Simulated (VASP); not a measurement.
## Dielectric function of Ba2HN

What does the band structure of Ba2HN give for its optical response? The cell has space group R-3m. The start is a cell from a database of measured crystal structures.

Calculated with VASP 6.6.1; PBE; plane waves and PAW (Ba_sv_GW, N, H), in the first sound run; inputs show where later runs differ.

**1. Set-up**

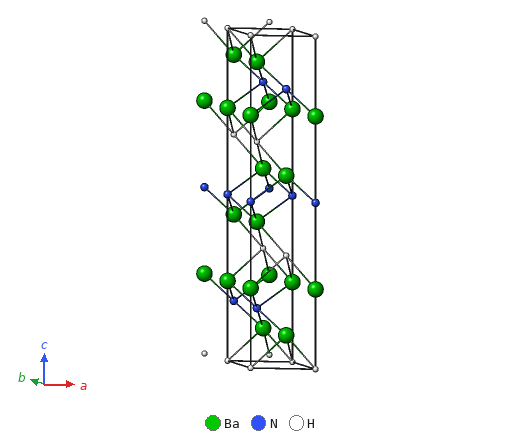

The cell as given, slightly off an axis (barium green, nitrogen blue, hydrogen white). 1×2×1 cells are drawn. This picture shows the conventional cell, with its axes. Bonds to atoms that aren't drawn are left out. Some periodic images of atoms are drawn too.

Coordinates:

```xyz
4
Lattice="2.0130 1.1622 6.8310 -2.0130 1.1622 6.8310 0.0000 -2.3244 6.8310" Properties=species:S:1:pos:R:3 pbc="T T T"
Ba    0.0000    0.0000   15.5739
Ba    0.0000    0.0000    4.9191
N     0.0000    0.0000   10.2465
H     0.0000    0.0000    0.0000
```

**2. Ground state**

The ground state comes first.

Input file INCAR:

```
SYSTEM = Ba2HN
PREC = Accurate
ENCUT = 520
EDIFF = 1E-07
NELM = 100
ISMEAR = 0
SIGMA = 0.05
LREAL = .FALSE.
ALGO = Normal
GGA = PE
NBANDS = 19
LORBIT = 11
LWAVE = .FALSE.
LCHARG = .FALSE.
KPAR = 4
```

Input file POSCAR:

```
Ba2HN
1.0
    2.0130000000      1.1622060919      6.8310000000
   -2.0130000000      1.1622060919      6.8310000000
    0.0000000000     -2.3244121838      6.8310000000
Ba N H
2 1 1
Direct
    0.7599600000      0.7599600000      0.7599600000
    0.2400400000      0.2400400000      0.2400400000
    0.5000000000      0.5000000000      0.5000000000
    0.0000000000      0.0000000000      0.0000000000
```

Input file KPOINTS:

```
Automatic mesh
0
Gamma
7 7 7
0 0 0
```

PAW data sets: Ba_sv_GW, N and H (PBE family, release 64).

On the command line:

```
$ mpirun -np 4 vasp_std
```

Output:

```text
[banner, memory and clock lines left out]
running    4 mpi-ranks, on    1 nodes
 distrk:  each k-point on    1 cores,    4 groups
 distr:  one band on    1 cores,    1 groups

 POSCAR found type information on POSCAR BaN H
 POSCAR found :  3 types and       4 ions
 LDA part: xc-table for (Slater+PW92), standard interpolation
 POSCAR, INCAR and KPOINTS ok, starting setup
 FFT: planning ... GRIDC
 FFT: planning ... GRID_SOFT
 FFT: planning ... GRID
 WAVECAR not read
 entering main loop
       N       E                     dE             d eps       ncg     rms          rms(c)
DAV:   1     0.295059341841E+03    0.29506E+03   -0.96122E+03  1672   0.123E+03
DAV:   2     0.145574581413E+02   -0.28050E+03   -0.27440E+03  2696   0.465E+02
DAV:   3    -0.251594827918E+02   -0.39717E+02   -0.37738E+02  2917   0.184E+02
DAV:   4    -0.266493944154E+02   -0.14899E+01   -0.14869E+01  2864   0.443E+01
DAV:   5    -0.266650225475E+02   -0.15628E-01   -0.15622E-01  2952   0.574E+00    0.127E+01
DAV:   6    -0.203783580639E+02    0.62867E+01   -0.47904E+01  1920   0.304E+01    0.671E+00
DAV:   7    -0.203872304213E+02   -0.88724E-02   -0.83410E+00  2566   0.228E+01    0.458E+00
DAV:   8    -0.203076504171E+02    0.79580E-01   -0.47955E-01  1837   0.398E+00    0.180E+00
DAV:   9    -0.202865775744E+02    0.21073E-01   -0.13457E-01  2756   0.263E+00    0.401E-01
DAV:  10    -0.202901249597E+02   -0.35474E-02   -0.81396E-03  2032   0.720E-01    0.172E-01
DAV:  11    -0.202909321068E+02   -0.80715E-03   -0.17387E-03  2706   0.300E-01    0.716E-02
DAV:  12    -0.202909936968E+02   -0.61590E-04   -0.17099E-04  2269   0.952E-02    0.392E-02
DAV:  13    -0.202910228915E+02   -0.29195E-04   -0.81227E-05  2152   0.593E-02    0.759E-03
DAV:  14    -0.202910241373E+02   -0.12459E-05   -0.11634E-05  2547   0.260E-02    0.627E-03
DAV:  15    -0.202910254282E+02   -0.12909E-05   -0.11547E-05  2038   0.157E-02    0.395E-03
DAV:  16    -0.202910249968E+02    0.43148E-06   -0.23026E-06  2435   0.113E-02    0.192E-03
DAV:  17    -0.202910248756E+02    0.12120E-06   -0.23378E-07  1626   0.269E-03    0.571E-04
DAV:  18    -0.202910248578E+02    0.17736E-07   -0.53860E-08  1259   0.268E-03
   1 F= -.20291025E+02 E0= -.20291025E+02  d E =-.402857E-12
```

Elapsed: 48 s, on 4 MPI ranks of Intel Xeon 6975P-C (Granite Rapids), shared host; peak memory 1.8 GiB.

The logs omit lines about the potential files and the build; timing stands in the text.

Parts of OUTCAR (step 2):

```text
ion  position               nearest neighbor table
   1  0.760  0.760  0.760-
   2  0.240  0.240  0.240-
   3  0.500  0.500  0.500-
   4  0.000  0.000  0.000-

  LATTYP: Found a trigonal (rhomboedric) cell.
 ALAT       =     7.2156394727
 COS(alpha) =     0.8443432731

 Subroutine GETGRP returns: Found 12 space group operations
 (whereof 12 operations were pure point group operations)

The static configuration has the point symmetry D_3d.

 Found     44 irreducible k-points:

   k-points           NKPTS =     44   k-points in BZ     NKDIM =     44   number of bands    NBANDS=     19

   dimension x,y,z NGX =    54 NGY =   54 NGZ =   54
   dimension x,y,z NGXF=   108 NGYF=  108 NGZF=  108

   ENCUT  =  520.0 eV  38.22 Ry    6.18 a.u.  13.42 13.42 13.42*2*pi/ulx,y,z

   NELECT =      26.0000    total number of electrons

 k-points in reciprocal lattice and weights: Automatic mesh
   0.00000000  0.00000000  0.00000000       0.003
   0.14285714 -0.00000000  0.00000000       0.017
   0.28571429  0.00000000 -0.00000000       0.017
   0.42857143  0.00000000  0.00000000       0.017
   0.14285714  0.14285714  0.00000000       0.017
   0.28571429  0.14285714  0.00000000       0.035
   0.42857143  0.14285714  0.00000000       0.035
  -0.42857143  0.14285714  0.00000000       0.035
  -0.28571429  0.14285714  0.00000000       0.035
[...]
0.42857143  0.42857143  0.42857143       0.006
  -0.42857143  0.42857143  0.42857143       0.017

 average (electrostatic) potential at core
       1 -81.3800       2 -81.3800       3 -61.9598       4 -30.4967

 E-fermi :   4.4582

 k-point     1 :       0.0000    0.0000    0.0000
  band No.  band energies     occupation
    ...
      9      -5.7114      2.00000
     10       1.3346      2.00000
     11       2.7806      2.00000
     12       3.6129      2.00000
     13       3.6129      2.00000
     14       7.4173      0.00000
     15       7.5553      0.00000
     16       7.8398      0.00000
     17       7.8398      0.00000
     18       8.8421      0.00000
    ...

 k-point     2 :       0.1429   -0.0000    0.0000
  band No.  band energies     occupation
    ...
      9      -5.5715      2.00000
     10       1.3327      2.00000
     11       3.0825      2.00000
     12       3.7024      2.00000
     13       3.8151      2.00000
     14       6.8605      0.00000
     15       7.3897      0.00000
     16       7.7286      0.00000
     17       8.0439      0.00000
     18       8.3881      0.00000
    ...

 k-point     3 :       0.2857    0.0000   -0.0000
  band No.  band energies     occupation
    ...
      9      -5.5073      2.00000
     10       1.5524      2.00000
     11       3.5163      2.00000
     12       3.8552      2.00000
     13       3.8574      2.00000
     14       6.2191      0.00000
     15       6.9368      0.00000
     16       7.6408      0.00000
     17       8.5102      0.00000
     18       8.5167      0.00000
    ...

  Total        0.0187468      0.0187468      0.2092823     -0.0000000      0.0000000      0.0000000
  in kB        0.3132391      0.3132391      3.4968793     -0.0000000      0.0000000      0.0000000
  external PRESSURE =       1.3744525 kB  Pullay stress =       0.0000000 kB

  energy-cutoff  :      520.00
  volume of cell :       95.89
      direct lattice vectors                 reciprocal lattice vectors
     2.013000000  1.162206092  6.831000000     0.248385494  0.143405432  0.048797150
    -2.013000000  1.162206092  6.831000000    -0.248385494  0.143405432  0.048797150
     0.000000000 -2.324412184  6.831000000     0.000000000 -0.286810864  0.048797150

 POSITION                                       TOTAL-FORCE (eV/Angst)
 -----------------------------------------------------------------------------------
      0.00000      0.00000     15.57386         0.000000      0.000000      0.065768
      0.00000      0.00000      4.91914         0.000000     -0.000000     -0.065768
      0.00000      0.00000     10.24650        -0.000000     -0.000000     -0.000000
      0.00000      0.00000      0.00000         0.000000     -0.000000      0.000000
 -----------------------------------------------------------------------------------
    total drift:                                0.000000      0.000000     -0.000000

  FREE ENERGIE OF THE ION-ELECTRON SYSTEM (eV)
  ---------------------------------------------------
  free  energy   TOTEN  =       -20.2910248578 eV

  energy  without entropy=      -20.2910248578  energy(sigma->0) =      -20.29102486

 total charge
# of ion       s       p       d       f       tot
--------------------------------------------------
    1        1.803   4.512   0.164   0.017   6.496
    2        1.803   4.512   0.164   0.017   6.496
    3        1.259   2.292   0.000   0.000   3.550
    4        0.500   0.001   0.000   0.000   0.501
--------------------------------------------------
tot          5.364  11.317   0.328   0.035  17.043

[... 3 further parts left out ...]
```

The gap is read on the k-mesh alone, so it is an upper bound where the band edges lie off the mesh.

Numbers from this step:

| Property | Result |
| --- | --- |
| free energy (TOTEN) | -20.29 eV |
| Fermi energy | 4.458 eV |
| pressure | 0.1374 GPa |
| gap on the k-mesh | 1.209 eV |
| least direct gap on the k-mesh | 1.358 eV |

The cell has a gap of 1.21 eV on this mesh. Spin-orbit coupling is left out, which can shift or reorder these edges. Forces of up to 0.066 eV/Å remain in these settings.

**3. Spectrum**

LOPTICS sums the direct transitions; the mesh is finer and NBANDS larger than for the ground state.

Changes to INCAR since step 2:

```diff
@@ -10,4 +10,3 @@
 GGA = PE
-NBANDS = 19
-LORBIT = 11
+NBANDS = 56
 LWAVE = .FALSE.
@@ -15 +14,4 @@
 KPAR = 4
+LOPTICS = .TRUE.
+NEDOS = 2000
+CSHIFT = 0.1
```

POSCAR is that of step 2.

Input file KPOINTS:

```
Automatic mesh
0
Gamma
9 9 9
0 0 0
```

On the command line:

```
$ mpirun -np 4 vasp_std
```

Output:

```text
[... set-up lines as in an earlier step ...]
 entering main loop
       N       E                     dE             d eps       ncg     rms          rms(c)
DAV:   1     0.237515957682E+03    0.23752E+03   -0.79791E+03  9520   0.420E+02
DAV:   2     0.465579985173E+01   -0.23286E+03   -0.20382E+03 10032   0.146E+02
DAV:   3    -0.251404133833E+02   -0.29796E+02   -0.28714E+02 11080   0.556E+01
DAV:   4    -0.266531503823E+02   -0.15127E+01   -0.15054E+01 15112   0.156E+01
DAV:   5    -0.266650278743E+02   -0.11877E-01   -0.11876E-01 14584   0.230E+00    0.127E+01
DAV:   6    -0.210999537879E+02    0.55651E+01   -0.25763E+01 15592   0.103E+01    0.788E+00
DAV:   7    -0.204317230911E+02    0.66823E+00   -0.27092E+00 14336   0.410E+00    0.357E+00
DAV:   8    -0.202872729725E+02    0.14445E+00   -0.70158E-01 13232   0.213E+00    0.121E+00
DAV:   9    -0.202863338979E+02    0.93907E-03   -0.65562E-02 14024   0.716E-01    0.643E-01
DAV:  10    -0.202925752860E+02   -0.62414E-02   -0.21831E-02 12912   0.388E-01    0.311E-01
DAV:  11    -0.202910507078E+02    0.15246E-02   -0.24425E-03 13184   0.126E-01    0.142E-01
DAV:  12    -0.202910318743E+02    0.18834E-04   -0.42049E-04 13272   0.582E-02    0.649E-02
DAV:  13    -0.202909954960E+02    0.36378E-04   -0.90652E-05 13848   0.264E-02    0.215E-02
DAV:  14    -0.202909979362E+02   -0.24402E-05   -0.12578E-05 13584   0.103E-02    0.696E-03
DAV:  15    -0.202909983239E+02   -0.38769E-06   -0.13158E-06 11312   0.287E-03    0.332E-03
DAV:  16    -0.202909983216E+02    0.22994E-08   -0.16030E-07 13192   0.106E-03
   1 F= -.20290998E+02 E0= -.20290998E+02  d E =-.164804E-11
 optical routines
 imaginary and real dielectric function
 recalculating local potential from charge density
 direction            1
 direction            2
 direction            3
```

It took 3.5 min on 4 MPI ranks; peak memory 3.7 GiB; 14 min of CPU time.

From OUTCAR (step 3):

```text
The static configuration has the point symmetry D_3d.

 Found     85 irreducible k-points:

   k-points           NKPTS =     85   k-points in BZ     NKDIM =     85   number of bands    NBANDS=     56

   NELECT =      26.0000    total number of electrons

 E-fermi :   4.4700

 k-point     2 :       0.1111    0.0000   -0.0000
  band No.  band energies     occupation
    ...
      9      -5.6120      2.00000
     10       1.3208      2.00000
     11       2.9780      2.00000
     12       3.6700      2.00000
     13       3.7573      2.00000
     14       7.0150      0.00000
     15       7.5496      0.00000
     16       7.7427      0.00000
     17       7.9677      0.00000
     18       8.3811      0.00000
    ...

 k-point     3 :       0.2222   -0.0000    0.0000
  band No.  band energies     occupation
    ...
      9      -5.5077      2.00000
     10       1.4307      2.00000
     11       3.3558      2.00000
     12       3.7928      2.00000
     13       3.8707      2.00000
     14       6.4999      0.00000
     15       7.0307      0.00000
     16       7.6643      0.00000
     17       8.2873      0.00000
     18       8.5571      0.00000
    ...

  Total        0.0186063      0.0186063      0.2097388      0.0000000      0.0000000      0.0000000
  in kB        0.3108911      0.3108911      3.5045072      0.0000000      0.0000000      0.0000000
  external PRESSURE =       1.3754298 kB  Pullay stress =       0.0000000 kB

 POSITION                                       TOTAL-FORCE (eV/Angst)
 -----------------------------------------------------------------------------------
      0.00000      0.00000     15.57386         0.000000     -0.000000      0.065576
      0.00000      0.00000      4.91914         0.000000      0.000000     -0.065576
      0.00000      0.00000     10.24650         0.000000      0.000000      0.000000
      0.00000      0.00000      0.00000        -0.000000      0.000000     -0.000000
 -----------------------------------------------------------------------------------
    total drift:                                0.000000     -0.000000     -0.000000

  FREE ENERGIE OF THE ION-ELECTRON SYSTEM (eV)
  ---------------------------------------------------
  free  energy   TOTEN  =       -20.2909983216 eV

  energy  without entropy=      -20.2909983216  energy(sigma->0) =      -20.29099832

 plasma frequency squared (from intraband transitions) (eV^2)
  --------------------------------------------------------------------------------------
       0.000       0.000       0.000
       0.000       0.000      -0.000
       0.000      -0.000       0.000

[... 7 parts as in an earlier step ...]

[... 5 further parts left out ...]
```

These are independent-particle spectra without excitons or local fields, and fine structure depends on the mesh and on CSHIFT.

Numbers from this step:

| Quantity | Value |
| --- | --- |
| Fermi energy | 4.47 eV |
| pressure | 0.1375 GPa |
| gap on the k-mesh | 1.161 eV |
| least direct gap on the k-mesh | 1.353 eV |

The imaginary dielectric function has structure finer than the step of the table below, so its rows give means over 1 eV, whole bins alone (the curve runs from 0 to 25.0 eV). Peaks (eV: height): xx 3.1: 6.85, 4.9: 6.13, 13.8: 2.96; zz 2.4: 10.6, 3.2: 7.53, 6.3: 5.53, 14.2: 3.13.

Absorption under the direct gap is the tail of the CSHIFT broadening, and fine structure depends on the mesh. The imaginary dielectric function by photon energy; means over each step:

```
photon energy (eV)     xx     zz
                 1  0.315  0.317
                 2   3.96   4.87
                 3   6.24   6.68
                 4   5.12   3.31
                 5   5.51   3.70
                 6   4.00   5.11
                 7   3.20   4.84
                 8   2.52   2.58
                 9   1.75   1.34
                10   1.36   1.02
                11  0.620  0.449
                12  0.824  0.586
                13   1.08  0.898
                14   2.45   2.52
                15   2.20   2.15
                16   2.25   2.38
                17   1.95   2.22
                18   1.95   2.13
                19   1.99   2.24
                20   1.38   1.44
                21   1.09  0.956
                22  0.774  0.627
                23  0.401  0.252
                24  0.261  0.183
```

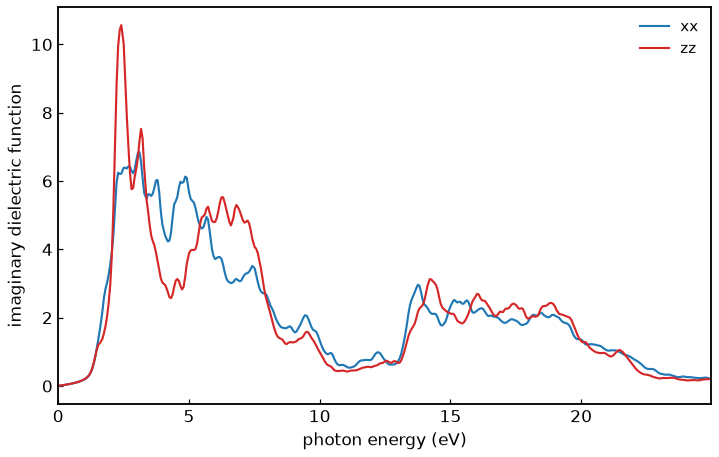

Imaginary dielectric function against photon energy.

Real dielectric function against photon energy:

```
photon energy (eV)       xx      zz
                 0     7.20    7.21
                 2     9.73    11.8
                 4     2.68    2.25
                 6    0.549    2.47
                 8   -0.113   -1.33
                10   0.0184  0.0294
                12     1.60    1.60
                14     1.23    2.54
                16    0.756    1.16
                18    0.583   0.282
                20   -0.435  -0.785
                22   -0.459  -0.666
                24  -0.0280  0.0305
```

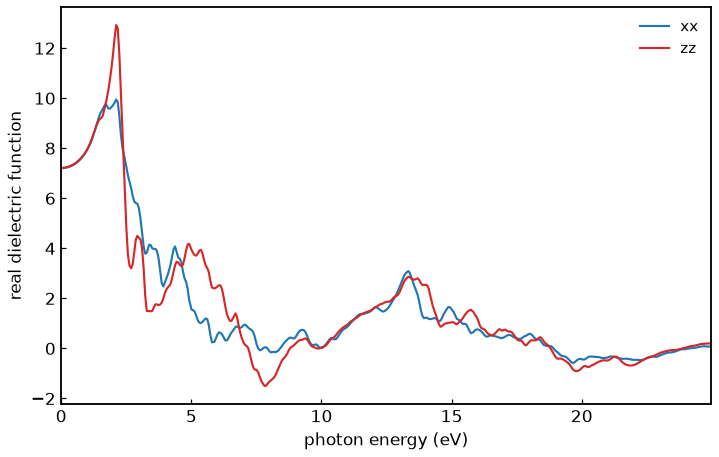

Real dielectric function against photon energy.

[end of part 1 of 3]

[Lines on the potential files, build, host, timing and source positions are cut from VASP's logs without a mark.]

[Logs are printed without paths, hosts, clocks, repeated set-up lines and the standing remarks that a program may print on its own settings, such as how far it seeks lower states.]

[Hosts, paths, dates, database ids (printed as entryN), source tags and the programs' standing remarks are cut or masked in the printed files.]
